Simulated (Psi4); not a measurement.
# r2SCAN/cc-pVDZ run of C4H6 (SMILES C1C2CC12)

What is the energy change on altering one bond length of C4H6 at r2SCAN/cc-pVDZ? 

The results are computed with Psi4 1.11.

1 further run of the same task is left out (set aside as unsound or not needed).

**The experiment to reproduce.**

From NIST CCCBDB, for the gas: dipole moment 0.68 D.

The results are compared with them further down.

## Step 1: The molecule

C4H6: 10 atoms, total charge 0, spin state singlet. As SMILES, `C1C2CC12`. The shape is that of a PBE0-D4/def2-TZVP optimisation.

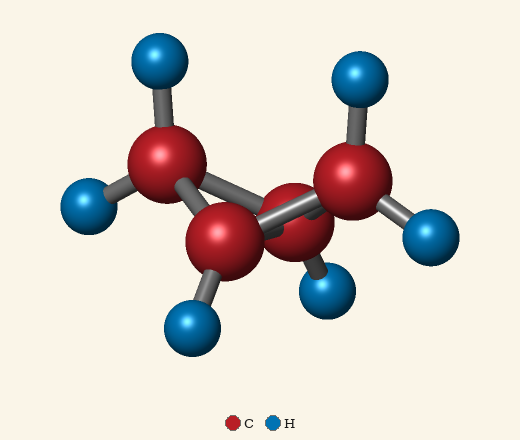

The structure, seen from a chosen angle (carbon red, hydrogen blue).

## Step 2: A single-point energy at r2SCAN/cc-pVDZ

Contents of job.json:

```json
{
 "schema_name": "qcschema_input",
 "schema_version": 1,
 "molecule": {
  "schema_name": "qcschema_molecule",
  "schema_version": 2,
  "symbols": ["C", "C", "C", "C", "H", "H", "H", "H", "H", "H"],
  "geometry": [-0.94554336, 1.75033993, -0.95669275, -0.90721972, -1.04609569, -0.64211004, 0.44280063, -1.16091545, 1.82460616, 1.44051933, 0.42093649, -0.27845114, -1.09819544, 2.46921064, -2.87295063, -1.88794978, 2.9055673, 0.46700802, -1.32430117, -2.52338909, -1.98024401, -0.39062529, -0.23417486, 3.46660809, 1.45881188, -2.89273606, 2.24962447, 3.21170293, 0.31123789, -1.27739817],
  "molecular_charge": 0,
  "molecular_multiplicity": 1,
  "fix_symmetry": "c1",
  "fix_com": true,
  "fix_orientation": true
 },
 "driver": "energy",
 "model": {
  "method": "r2scan",
  "basis": "cc-pVDZ"
 },
 "keywords": {
  "puream": true,
  "e_convergence": 1e-09,
  "d_convergence": 1e-08,
  "scf_type": "pk",
  "dft_radial_points": 99,
  "dft_spherical_points": 590
 }
}
```

On the command line:

```console
$ psi4 --qcschema job.json -n 1 --memory 2200MB
```

stdout:

```text
[...]
  Running in c1 symmetry.
[...]
  Nuclear repulsion =  116.967317420389790
[...]
  Multiplicity = 1
[...]
  Nalpha       = 15
  Nbeta        = 15
[...]
    Number of basis functions: 86
[...]
   @RKS iter   1:  -155.46365833781235    3.01609e-01   9.65691e-03 DIIS/ADIIS
[...]
   @RKS iter  12:  -155.86067390075789   -1.02318e-12   4.92617e-10 DIIS
[...]
    Orbital Energies [Eh]
    ---------------------
    Doubly Occupied:
       1A    -10.058298     2A    -10.058065     3A    -10.057236
       4A    -10.057193     5A     -0.895851     6A     -0.654542
       7A     -0.541711     8A     -0.540785     9A     -0.484917
      10A     -0.400013    11A     -0.390377    12A     -0.332689
      13A     -0.293480    14A     -0.284353    15A     -0.217864
[...]
  @RKS Final Energy:  -155.86067390075789
   => Energetics <=
    Nuclear Repulsion Energy =            116.9673174203897901
    One-Electron Energy =                -439.5077058525276925
    Two-Electron Energy =                 190.5545125051488355
    DFT Exchange-Correlation Energy =     -23.8747979737688496
    Empirical Dispersion Energy =           0.0000000000000000
    VV10 Nonlocal Energy =                  0.0000000000000000
    Total Energy =                       -155.8606739007578881
[...]
 Multipole Moments:
 ------------------------------------------------------------------------------------
     Multipole            Electronic (a.u.)      Nuclear  (a.u.)        Total (a.u.)
 ------------------------------------------------------------------------------------
 L = 1.  Multiply by 2.5417464519 to convert [e a0] to [Debye]
 Dipole X            :         -0.0252608            0.1527844            0.1275236
 Dipole Y            :          0.0291467           -0.1786925           -0.1495458
 Dipole Z            :          0.0430497           -0.2632388           -0.2201891
 Magnitude           :                                                    0.2951431
[...]
```

The result, in JSON:

```text
{
 "driver": "energy",
 "model": {
  "method": "r2scan",
  "basis": "cc-pVDZ"
 },
 "success": true,
 "return_result": -155.8606739007579,
 "properties": {
  "calcinfo_nbasis": 86,
  "calcinfo_nmo": 86,
  "calcinfo_nalpha": 15,
  "calcinfo_nbeta": 15,
  "calcinfo_natom": 10,
  "nuclear_repulsion_energy": 116.96731742038979,
  "return_energy": -155.8606739007579,
  "scf_one_electron_energy": -439.5077058525277,
  "scf_two_electron_energy": 190.55451250514884,
  "scf_xc_energy": -23.87479797376885,
  "scf_dipole_moment": [0.1275235933718598, -0.14954577089268295, -0.2201891222571244],
  "scf_total_energy": -155.8606739007579,
  "scf_iterations": 12
 }
}
```

Wall time 62 s (1 thread of Intel Xeon Platinum 8375C at 2.90GHz (Ice Lake), shared host); peak memory 1.5 GiB.

## Step 3: The distorted shape: energy and forces at r2SCAN/cc-pVDZ

Contents of c4h6.xyz:

```xyz
10
C4H6
C     -0.435736     0.621911     0.304974
C     -0.415456    -0.857899     0.471444
C      0.298944    -0.918659     1.776774
C      0.826914    -0.081579     0.663884
H     -0.581140     1.306650    -1.520300
H     -0.934436     1.233231     1.058364
H     -0.636166    -1.639649    -0.236666
H     -0.142086    -0.428249     2.645684
H      0.836594    -1.835099     2.001684
H      1.764184    -0.139629     0.135264
```

Contents of run.py:

```python
import psi4

psi4.set_memory('2200 MB')
psi4.set_num_threads(1)
psi4.core.set_output_file('psi4.out', False)

with open('c4h6.xyz') as f:
    atoms = ''.join(f.readlines()[2:])
mol = psi4.geometry('0 1\n' + atoms + 'symmetry c1\nno_reorient\nno_com')

options = {'basis': 'cc-pVDZ', 'puream': True, 'e_convergence': 1e-09, 'd_convergence': 1e-08, 'scf_type': 'pk', 'dft_radial_points': 99, 'dft_spherical_points': 590}
psi4.set_options(options)

e_tot, wfn = psi4.gradient("R2SCAN", return_wfn=True)
psi4.oeprop(wfn, "MULLIKEN_CHARGES", "LOWDIN_CHARGES", "WIBERG_LOWDIN_INDICES")
print('gradient / Eh bohr^-1')
print(e_tot.np.round(6))
print(f'energy = {wfn.energy():.10f} Eh')
```

On the command line:

```console
$ python run.py
```

psi4.out, cut to the lines that bear on the results:

```text
[...]
  Running in c1 symmetry.
[...]
  Nuclear repulsion =  114.547082815077303
[...]
  Multiplicity = 1
[...]
  Nalpha       = 15
  Nbeta        = 15
[...]
    Number of basis functions: 86
[...]
   @RKS iter   1:  -155.17183789427304    3.99152e-01   1.07225e-02 ADIIS/DIIS
[...]
   @RKS iter  12:  -155.73639382945481   -3.78009e-12   2.60543e-09 DIIS
[...]
  @RKS Final Energy:  -155.73639382945481
   => Energetics <=
    Nuclear Repulsion Energy =            114.5470828150773031
    One-Electron Energy =                -434.3387827676386905
    Two-Electron Energy =                 187.7456334035972532
    DFT Exchange-Correlation Energy =     -23.6903272804906848
    Empirical Dispersion Energy =           0.0000000000000000
    VV10 Nonlocal Energy =                  0.0000000000000000
    Total Energy =                       -155.7363938294548120
[...]
 Multipole Moments:
 ------------------------------------------------------------------------------------
     Multipole            Electronic (a.u.)      Nuclear  (a.u.)        Total (a.u.)
 ------------------------------------------------------------------------------------
 L = 1.  Multiply by 2.5417464519 to convert [e a0] to [Debye]
 Dipole X            :         -3.4631475            3.6943125            0.2311650
 Dipole Y            :         16.4334254          -16.8565479           -0.4231225
 Dipole Z            :        -43.9794780           44.1940536            0.2145756
 Magnitude           :                                                    0.5277430
[...]
  -Total Gradient:
     Atom            X                  Y                   Z
    ------   -----------------  -----------------  -----------------
       1       -0.003462768771    -0.004902946661     0.042180075367
       2        0.016247681968     0.003376356270     0.011514263660
       3        0.003643391611    -0.005174624157    -0.002619743490
       4       -0.012233932865    -0.014426022415     0.007087998902
       5       -0.005569336074     0.025877947467    -0.068525036349
       6        0.007430523003    -0.013753680087     0.007525075874
       7        0.002252851104     0.005602654986     0.004400705136
       8        0.002518958761    -0.002677630568    -0.005444213326
       9       -0.003994899638     0.006194643820     0.000734866304
      10       -0.006835239563    -0.000074969835     0.002995613268
[...]
  Mulliken Charges: (a.u.)
[...]
```

Standard output:

```text
gradient / Eh bohr^-1
[[-3.4630e-03 -4.9030e-03  4.2180e-02]
 [ 1.6248e-02  3.3760e-03  1.1514e-02]
 [ 3.6430e-03 -5.1750e-03 -2.6200e-03]
 [-1.2234e-02 -1.4426e-02  7.0880e-03]
 [-5.5690e-03  2.5878e-02 -6.8525e-02]
 [ 7.4310e-03 -1.3754e-02  7.5250e-03]
 [ 2.2530e-03  5.6030e-03  4.4010e-03]
 [ 2.5190e-03 -2.6780e-03 -5.4440e-03]
 [-3.9950e-03  6.1950e-03  7.3500e-04]
 [-6.8350e-03 -7.5000e-05  2.9960e-03]]
energy = -155.7363938295 Eh
```

Run time: 75 s. Hardware: 1 thread of Intel Xeon Platinum 8375C at 2.90GHz (Ice Lake), shared host; peak memory 1.5 GiB.

## Step 4: Outcome

Level: r2SCAN/cc-pVDZ.

| quantity | value |
| --- | --- |
| first shape: total energy | -155.86067 Eh |
| first shape: dipole moment | 0.75 D |
| first shape: HOMO energy | -5.93 eV |
| first shape: LUMO energy | 1.94 eV |
| first shape: HOMO–LUMO gap | 7.87 eV |
| distorted shape: total energy | -155.73639 Eh |
| distorted shape: dipole moment | 1.34 D |
| distorted shape: HOMO energy | -6.18 eV |
| distorted shape: LUMO energy | -2.46 eV |
| distorted shape: HOMO–LUMO gap | 3.72 eV |
| distorted shape: largest force on an atom | 3.777 eV/Å |
| energy change with the C1–H5 bond stretched from 1.086 to 1.955 Å | 3.382 eV |

**Reading.** One bond (distorted shape) is far stretched, which a spin-restricted single reference describes badly; a broken-symmetry solution may lie lower. With the C1–H5 bond stretched from 1.086 to 1.955 Å the energy rises by 3.38 eV (326 kJ/mol). The first shape isn't relaxed at this level, so the change isn't measured from a minimum. A restricted reference can't describe the breaking bond well at this length. Experiment gives 0.68 D for the dipole moment (NIST CCCBDB), so the computed value is 0.07 D (10 %) too high. Mulliken charges (distorted shape) run from -0.08 on C4 to +0.06 on C3.
